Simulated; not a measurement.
**Where V_C puts its levels in the gap of K2PtC2 (P-3m1)**

Wanted: the transition levels of a vacancy in K2PtC2 (P-3m1), from a cell of 40 host atoms with 1 C taken out.

Method: place-levels on PBEsol runs: charge-transition levels and formation energies with image-charge correction and potential alignment at the atomic sites.

### 1. The structure

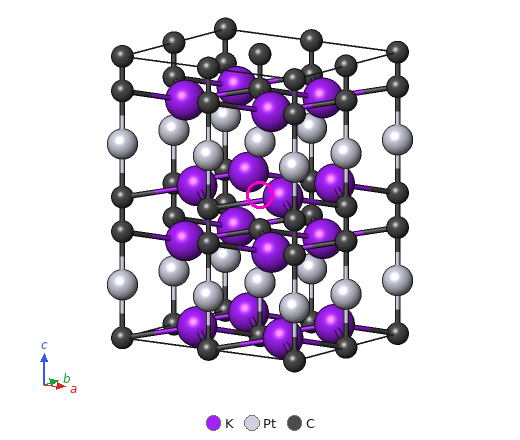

The cell as given, slightly off an axis (potassium purple, platinum light grey, carbon dark grey). A ring marks the centre wherever it is empty. Some periodic images of atoms are drawn too.

The cell holds 39 atoms: 16 K, 8 Pt and 15 C. Cell: a = 10.197 Å, b = 10.197 Å, c = 10.382 Å, α = 90.0°, β = 90.0°, γ = 120.0°. It derives from K2PtC2 (space group P-3m1). Nearest the centre at fractional (0.500, 0.500, 0.561): C34 at 1.27 Å, Pt38 at 1.96 Å, K17 at 2.99 Å, K37 at 2.99 Å, K7 at 2.99 Å, Pt33 at 3.23 Å, K21 at 3.45 Å, K31 at 3.45 Å.

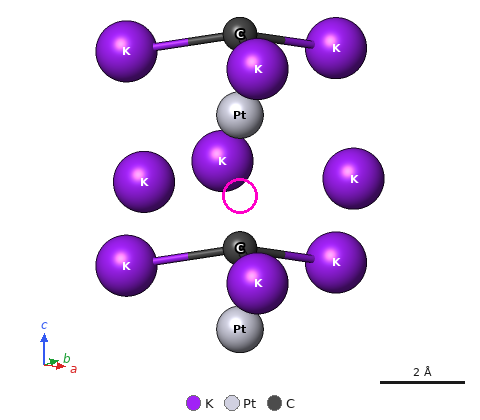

The atoms within 5 Å of the centre. A ring marks the centre wherever it is empty. Bonds to atoms that aren't drawn are left out.

Coordinates:

```xyz
39
Lattice="10.1973 0.0000 0.0000 -5.0986 8.8311 0.0000 0.0000 0.0000 10.3824" Properties=species:S:1:pos:R:3 pbc="T T T"
K     0.0000    2.9437    4.0207
K     2.5493    1.4718    1.1705
Pt    0.0000    0.0000    2.5956
C     0.0000    0.0000    4.5545
C     0.0000    0.0000    0.6367
K     0.0000    2.9437    9.2119
K     2.5493    1.4718    6.3617
Pt    0.0000    0.0000    7.7868
C     0.0000    0.0000    9.7457
C     0.0000    0.0000    5.8279
K    -2.5493    7.3592    4.0207
K     0.0000    5.8874    1.1705
Pt   -2.5493    4.4155    2.5956
C    -2.5493    4.4155    4.5545
C    -2.5493    4.4155    0.6367
K    -2.5493    7.3592    9.2119
K     0.0000    5.8874    6.3617
Pt   -2.5493    4.4155    7.7868
C    -2.5493    4.4155    9.7457
C    -2.5493    4.4155    5.8279
K     5.0986    2.9437    4.0207
K     7.6479    1.4718    1.1705
Pt    5.0986    0.0000    2.5956
C     5.0986    0.0000    4.5545
C     5.0986    0.0000    0.6367
K     5.0986    2.9437    9.2119
K     7.6479    1.4718    6.3617
Pt    5.0986    0.0000    7.7868
C     5.0986    0.0000    9.7457
C     5.0986    0.0000    5.8279
K     2.5493    7.3592    4.0207
K     5.0986    5.8874    1.1705
Pt    2.5493    4.4155    2.5956
C     2.5493    4.4155    4.5545
C     2.5493    4.4155    0.6367
K     2.5493    7.3592    9.2119
K     5.0986    5.8874    6.3617
Pt    2.5493    4.4155    7.7868
C     2.5493    4.4155    9.7457
```

The host's dielectric constants go in as inputs: (3.44, 3.44, 16.86) for the electrons alone, (5.98, 5.98, 26.06) with the ions, computed on the host (DFPT, PBEsol).

The cell's shortest repeat is 10.2 Å.

### 2. What was run first

Levels follow from differences of total energies between charge states, each relaxed by itself.

Random displacements of about 0.03 Å break the site symmetry at the start, so that the relaxation can reach a distorted minimum if there is one. Forces are taken at one point at (¼, ¼, ¼). The cell holds 1 electron fewer than the neutral one, with a uniform background that keeps it neutral on the whole. The electron count is odd, so at least one spin is unpaired; this run locks the moment at 1 μB.

One of the inputs; charge, spin and start change from state to state.

Contents of qp1_M1.relax_smeared/input.yaml:

```yaml
crystal:
  lattice:
    - [5.09862918, 3.0e-08, 0.0]
    - [-2.54931461, 4.41554238, 0.0]
    - [0.0, 0.0, 5.19119565]
  atoms:
    - { symbol: K, position: [0.33333333, 0.66666667, 0.77452173] }
    - { symbol: K, position: [0.66666667, 0.33333333, 0.22547827] }
    - { symbol: Pt, position: [0.0, 0.0, 0.5] }
    - { symbol: C, position: [0.0, 0.0, 0.87734371] }
    - { symbol: C, position: [0.0, 0.0, 0.12265629] }
  supercell: [2, 2, 2]
  defects: [{ vacancy: 39 }]
total_charge: 1
basis:
  ecutwfc: 420
  xc_grid: 2
hamiltonian:
  xc: pbesol
kpoints:
  mp_grid: { grid: [1, 1, 1], shift: [0.25, 0.25, 0.25] }
magnetization:
  spin_polarized: true
  initial_magnetization: 1
  spin_locking: { lock_magnetization: hard }
scf:
  occupations: { method: fermi_dirac, width: 0.01 }
  max_iter: 60
output:
  forces: true
  charged_corrections: { epsilon: [3.44, 3.44, 16.86], static_epsilon: [5.98, 5.98, 26.06] }
relax:
  f_tol: 0.02
  max_steps: 80
  random_displacement: { amplitude: 0.03, seed: 3962 }
checkpoint:
  write: "../qp1_M1.relax_smeared.run"
  compress: false
  write_wavefunctions: true
  write_every: 100000
```

Launch:

```
$ dft run input.yaml --threads 4 --pin off --max-ram 6594MiB --backend cpu --events-out ev --progress --plain --runs-dir out
```

The run of this state that the levels use, under PBEsol:

Contents of qp1_M1.point/input.yaml:

```yaml
crystal:
  checkpoint: "../qp1_M1.relax_smeared.run"
  host: checkpoint
total_charge: 1
basis:
  ecutwfc: 420
  xc_grid: 2
hamiltonian:
  xc: pbesol
kpoints:
  mp_grid: { grid: [1, 1, 1], shift: [0.25, 0.25, 0.25] }
magnetization:
  spin_polarized: true
  initial_magnetization: 1
  spin_locking: { lock_magnetization: hard }
scf:
  occupations: { method: fermi_dirac, width: 0.01 }
  max_iter: 60
output:
  forces: true
  eigenvalues: true
  charged_corrections:
    epsilon: [3.44, 3.44, 16.86]
    static_epsilon: [5.98, 5.98, 26.06]
    defect_position: [0.5, 0.5, 0.561057]
  eigenstates: { localisation: true }
  populations: true
  efg: {}
  band_densities: [{ bands: [v1, v1] }, { bands: [c1, c1] }]
  write_density: true
  write_potential: true
  volumetric_format: npy
  elf: true
checkpoint:
  read: "../qp1_M1.relax_smeared.run"
  write: "../qp1_M1.point.run"
  compress: false
  write_wavefunctions: false
  write_every: 100000
```

Relaxations under PBEsol at one point at (¼, ¼, ¼); times on 4 threads of Arm Neoverse V1, shared host:

| charge | moment (μB) | occupations | outcome | steps | largest displacement against the far atoms (Å) | time |
| --- | --- | --- | --- | --- | --- | --- |
| 0 | 0 | fixed | converged | 5 | 0.25 | 69 s |
| +1 | 1 | fixed | not converged | - | - | 2.2 min |
| +1 | 1 | fermi-dirac | converged | 7 | 0.18 | 4.1 min |
| +2 | 0 | fixed | converged | 6 | 0.15 | 79 s |
| +3 | 1 | fixed | converged | 8 | 0.14 | 5.1 min |

Single points under PBEsol at one point at (¼, ¼, ¼); times on 4 threads of Arm Neoverse V1, shared host:

| charge | moment (μB) | occupations | outcome | time |
| --- | --- | --- | --- | --- |
| 0 | 0 | fermi-dirac | converged | 34 s |
| +1 | 1 | fermi-dirac | converged | 27 s |
| +2 | 0 | fermi-dirac | converged | 16 s |
| +3 | 1 | fermi-dirac | converged | 57 s |

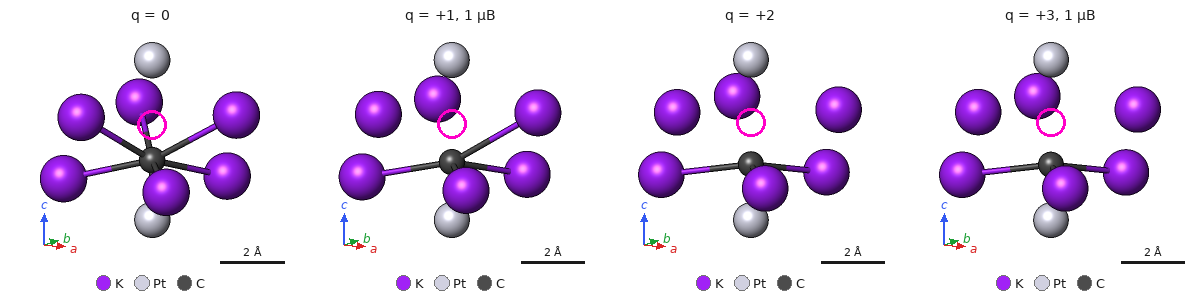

The structures near the centre after relaxation with PBEsol, by charge. A ring marks the centre wherever it is empty. Bonds to atoms that aren't drawn are left out.

Distances (Å) from the ideal centre to the nearest atoms after relaxation with PBEsol:

| charge | moment (μB) | 1. | 2. | 3. | 4. | 5. | 6. |
| --- | --- | --- | --- | --- | --- | --- | --- |
| 0 | 0 | C 1.11 | Pt 2.06 | K 2.89 | K 2.89 | K 2.90 | Pt 3.00 |
| +1 | 1 | C 1.22 | Pt 2.05 | K 2.99 | K 3.00 | K 3.00 | Pt 3.07 |
| +2 | 0 | C 1.34 | Pt 2.03 | K 3.06 | K 3.06 | K 3.07 | Pt 3.15 |
| +3 | 1 | C 1.36 | Pt 2.03 | K 3.05 | K 3.05 | K 3.05 | Pt 3.16 |

### 3. Levels against the band edges, PBEsol

A charged cell interacts with its images and the background, and its potential has another zero than the host's. place-levels removes the first by a point-charge model, screened by the static dielectric constant since the ions have relaxed around the charge, and the second by comparing potentials at atoms far from the defect.

The host is a run of the defect-free crystal in the same cutoffs, grids and k-points, so that basis and sampling errors cancel in part in the differences. The host is run in a cell of 5 atoms on a matching mesh. Its band edges are searched through the zone by a band path, so the gap is smaller than, or equal to, that on the mesh. Chemical potentials are energies per atom of C (diamond), run with the same functional and cutoff. Carbon is taken as diamond, which semilocal functionals can put about 0.1 eV an atom over graphite.

Contents of levels.point.yaml:

```yaml
host:
  run: host.point.run
states: [q0.point.run, qp1_M1.point.run, qp2.point.run, qp3_M1.point.run]
geometry_from:
  q0.point.run: q0.relax.run
  qp1_M1.point.run: qp1_M1.relax_smeared.run
  qp2.point.run: qp2.relax.run
  qp3_M1.point.run: qp3_M1.relax.run
  host.point.run: host.relax.run
chemical_potentials:
  C:
    energy: -246.667945
    dataset: <sha256 of the dataset>
```

Launch:

```
$ dft place-levels levels.point.yaml -- --threads 4 --pin off --max-ram 6594MiB
```

Numbers of over 12 decimals in the logs are rounded to 6 here.

The log of the run:

```text
[... repeated set-up lines and file paths are left out, and long positions are rounded to six places ...]
(+3/+2) 0.000 eV above the valence edge (-0.719 eV without the band-filling correction), 0.885 eV under the conduction edge
(+2/+1) 0.000 eV above the valence edge (-0.571 eV without the band-filling correction), 0.885 eV under the conduction edge
(+1/0) 0.303 eV above the valence edge, 0.581 eV under the conduction edge
formation energy of charge +3: +4.290 eV with the Fermi level at the valence edge
formation energy of charge +2: +4.290 eV with the Fermi level at the valence edge
formation energy of charge +1: +4.290 eV with the Fermi level at the valence edge
formation energy of charge 0: +4.594 eV with the Fermi level at the valence edge
  edges by pbesol, gap 0.885 eV; the host is sampled to repeats of 14.55 Å
  the defect's cells are sampled to repeats of 14.55 Å, like sampling
  charge +3: -127040.7369 eV with its correction of +0.630 eV, at epsilon [5.98, 5.98, 26.06], aligned at sites: -0.3403 eV, mean over 26 atomic sites at or beyond 5.10 Å from the host's site at [0.5000, 0.5000, 0.5615] by the defect at [0.5000, 0.5000, [...]
  states[3] (qp3_M1.point.run): levels filled in part (TS 0.013 eV): its energy is of no whole electron's
  charge +2: -127035.6634 eV with its correction of +0.323 eV, at epsilon [5.98, 5.98, 26.06], aligned at sites: -0.2056 eV, mean over 26 atomic sites at or beyond 5.10 Å from the host's site at [0.5000, 0.5000, 0.5615] by the defect at [0.5000, 0.5000, [...]
  states[2] (qp2.point.run): levels filled in part (TS 0.004 eV): its energy is of no whole electron's
  charge +1: -127030.4423 eV with its correction of +0.059 eV, at epsilon [5.98, 5.98, 26.06], aligned at sites: -0.1247 eV, mean over 26 atomic sites at or beyond 5.10 Å from the host's site at [0.5000, 0.5000, 0.5615] by the defect at [0.5000, 0.5000, [...]
  states[1] (qp1_M1.point.run): levels filled in part (TS 0.003 eV): its energy is of no whole electron's
  charge 0: +0.000 eV for its dipole among its images, +0.000 omitted
  states[0] (q0.point.run): levels filled in part (TS 0.027 eV): its energy is of no whole electron's
  of states[3] (qp3_M1.point.run): how wide its charge is, is not read beside other atoms or cores, and a band state would take no correction. [...]
  of states[2] (qp2.point.run): how wide its charge is, is not read beside other atoms or cores, and a band state would take no correction. [...]
  of states[1] (qp1_M1.point.run): how wide its charge is, is not read beside other atoms or cores, and a band state would take no correction. [...]
  of states[0] (q0.point.run): its displacements don't fall off away from the defect: farther atoms stand 0.018 Å off the host's places. [...]
```

It took 0.23 s on 4 threads of Arm Neoverse V1, shared host.

Levels between the charges placed, in eV above the valence top:

|  | gap (eV) | (+3/+2) | (+2/+1) | (+1/0) |
| --- | --- | --- | --- | --- |
| PBEsol | 0.88 | 0.00 | 0.00 | 0.30 |

Corrections by state:

| charge | moment (μB) | image terms and alignment (eV) | band filling (eV) | ε used | over the lowest of its charge, as the program ranks them, band filling apart (eV) |
| --- | --- | --- | --- | --- | --- |
| +3 | 1.0 | 0.630 | -1.290 | principal values (5.98, 5.98, 26.06) | 0.000 |
| +2 | 0.0 | 0.323 | -0.571 | principal values (5.98, 5.98, 26.06) | 0.000 |
| +1 | 1.0 | 0.059 | - | principal values (5.98, 5.98, 26.06) | 0.000 |
| 0 | 0.0 | 0.000 | - | - | 0.000 |

From the program's caveats on the states, each cut to its opening words:

- charge +3 (1 μB), +2, +1 (1 μB): how wide its charge is, is not read beside other atoms or cores, and a band state would take no correction
- charge +3 (1 μB): a band-filling correction moves a carrier to the host's band edge, which changes its energy by -1.290 eV
- charge +3 (1 μB): its displacements don't fall off away from the defect: farther atoms stand 0.013 Å off the host's places
- charge +2: a band-filling correction moves a carrier to the host's band edge, which changes its energy by -0.571 eV
- charge +2: the far atoms show a dipole or second moment of the defect's charge, for which the correction takes or leaves out 0.085 eV: further moments aren't read, and [...]
- charge +2: its displacements don't fall off away from the defect: farther atoms stand 0.019 Å off the host's places
- charge +1 (1 μB): its alignment with the host at atomic sites is doubtful: the mean over the far sites moves by -0.0533 eV from their farther parts to their nearer, more than [...]
- charge 0: its displacements don't fall off away from the defect: farther atoms stand 0.018 Å off the host's places

Chemical potentials of the elements' reference phases, run alike. Formation energies (elemental references), with the Fermi level at the valence top and at the conduction bottom (gap 0.88 eV):

| charge | at valence top (eV) | at conduction bottom (eV) | correction included (eV) |
| --- | --- | --- | --- |
| +3 | 4.29 | 6.94 | -0.66 |
| +2 | 4.29 | 6.06 | -0.25 |
| +1 | 4.29 | 5.18 | 0.06 |
| 0 | 4.59 | 4.59 | 0.00 |

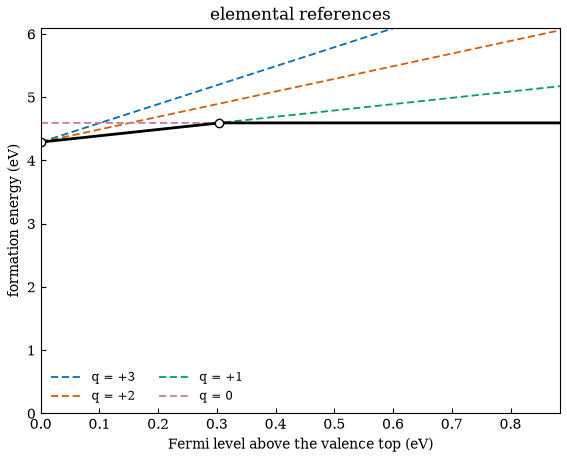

Formation energy against Fermi level; the thick line follows the lowest charge state and circles mark the transition levels.

The lowest state changes at 0.00 eV (+3/+1) and 0.30 eV (+1/0) above the valence top.

### 4. A changed set-up

The levels are placed again with one choice changed, to see how much they rest on it.

levels.try0.yaml is levels.point.yaml with these lines changed:

```diff
+defect_position:
+  qp1_M1.point.run: [0.75, 0.75, 0.8111]
+  qp2.point.run: [0.62, 0.62, 0.6811]
+  qp3_M1.point.run: [0.75, 0.75, 0.8111]
```

Launch:

```
$ dft place-levels levels.try0.yaml -- --threads 4 --pin off --max-ram 6594MiB
```

The log of the run:

```text
[...]
(+1/0) 0.361 eV above the valence edge, 0.524 eV under the conduction edge
formation energy of charge +3: +4.233 eV with the Fermi level at the valence edge
formation energy of charge +2: +4.233 eV with the Fermi level at the valence edge
formation energy of charge +1: +4.233 eV with the Fermi level at the valence edge
formation energy of charge 0: +4.594 eV with the Fermi level at the valence edge
  edges by pbesol, gap 0.885 eV; the host is sampled to repeats of 14.55 Å
[... the lines on each state left out ...]
```

Run time: 0.23 s. Hardware: 4 threads of Arm Neoverse V1, shared host.

The change: the charge placed away from the defect.

Levels in eV above the valence top; the changed ones are not the defect's:

|  | gap (eV) | (+3/+2) | (+2/+1) | (+1/0) |
| --- | --- | --- | --- | --- |
| changed | 0.88 | 0.00 | 0.00 | 0.36 |
| as set up | 0.88 | 0.00 | 0.00 | 0.30 |

The largest shift is 0.06 eV, band-filling terms included.

### 5. What a wrong or other choice does

In this try the input is made faulty on purpose, to show what that does.

A choice is tested by changing it alone.

levels.try1.yaml is levels.point.yaml with these lines changed:

```diff
+epsilon: 1.0001
+static_epsilon: 1.0001
```

Launch:

```
$ dft place-levels levels.try1.yaml -- --threads 4 --pin off --max-ram 6594MiB
```

The log of the run:

```text
[...]
(+1/0) 0.000 eV above the valence edge (-1.076 eV without the band-filling correction), 0.885 eV under the conduction edge
formation energy of charge +3: +4.594 eV with the Fermi level at the valence edge
formation energy of charge +2: +4.594 eV with the Fermi level at the valence edge
formation energy of charge +1: +4.594 eV with the Fermi level at the valence edge
formation energy of charge 0: +4.594 eV with the Fermi level at the valence edge
  edges by pbesol, gap 0.885 eV; the host is sampled to repeats of 14.55 Å
[... the lines on each state left out ...]
```

Run time: 0.22 s. Hardware: 4 threads of Arm Neoverse V1, shared host.

The change: no screening of the image charge.

Levels in eV above the valence top; the changed ones are not the defect's:

|  | gap (eV) | (+3/+2) | (+2/+1) | (+1/0) |
| --- | --- | --- | --- | --- |
| changed | 0.88 | 0.00 | 0.00 | 0.00 |
| as set up | 0.88 | 0.00 | 0.00 | 0.30 |

The largest shift is 0.30 eV, band-filling terms included.

### 6. Summary of results

| Item | Value |
| --- | --- |
| gap of the host | 0.88 eV (PBEsol) |
| level (plus 3/plus 2) | 0.00 eV above the valence top (-0.72 eV above the valence top without the band-filling term) |
| level (plus 2/plus 1) | 0.00 eV above the valence top (-0.57 eV above the valence top without the band-filling term) |
| level (plus 1/0) | 0.30 eV above the valence top |
| lowest of the charges placed, just above the valence top (0.02 eV) | +1 |
| lowest of the charges placed, just below the conduction bottom (0.02 eV) | 0 |
| lowest formation energy at mid-gap of the charges run, elemental references | 4.59 eV |

In words: Of the charges placed (0, +1, +2 and +3), the lowest changes at 0.30 eV (+1/0) above the valence top, in a gap of 0.88 eV. Charges below 0 were not placed, so these runs say nothing of levels that involve them. States placed: +3 at 1 μB; +2 at 0 μB; +1 at 1 μB; 0 at 0 μB. Other spin states or structures, where not listed, weren't placed. The program finds carriers beyond a band edge of the host and adds a band-filling term at charge +2 (-0.57 eV) and +3 (-1.29 eV); steps to such a charge show no bound level, and a defect level inside a band would be read the same way. Charge 0 and +2 ran without spin polarisation alone, with filled and empty levels under 1 eV apart; a triplet, if lower, would move its levels. The program doubts the alignment of potentials for at least one state, a sign that the cell is small. Keep in mind: one k-point off the zone centre stands for the whole zone; PBEsol makes the gap too small and tends to spread out bound carriers; spin–orbit coupling, which can matter with heavy atoms, is left out.

[Logs are printed without paths, hosts, clocks, repeated set-up lines and the standing remarks that a program may print on its own settings, such as how far it seeks lower states.]

[Hosts, paths, dates, database ids (printed as entryN), source tags and the programs' standing remarks are cut or masked in the printed files.]

[Where a table of states has a column of steps, it counts the stored structures, which are thinned; the runs took as many ionic steps or more.]

[A defect's name tells the site on which it was built; relaxed atoms can leave that site.]

[For some hosts the program warned that the k-mesh of the response run may be too coarse for force constants and the static dielectric constant; such warnings are not shown here.]
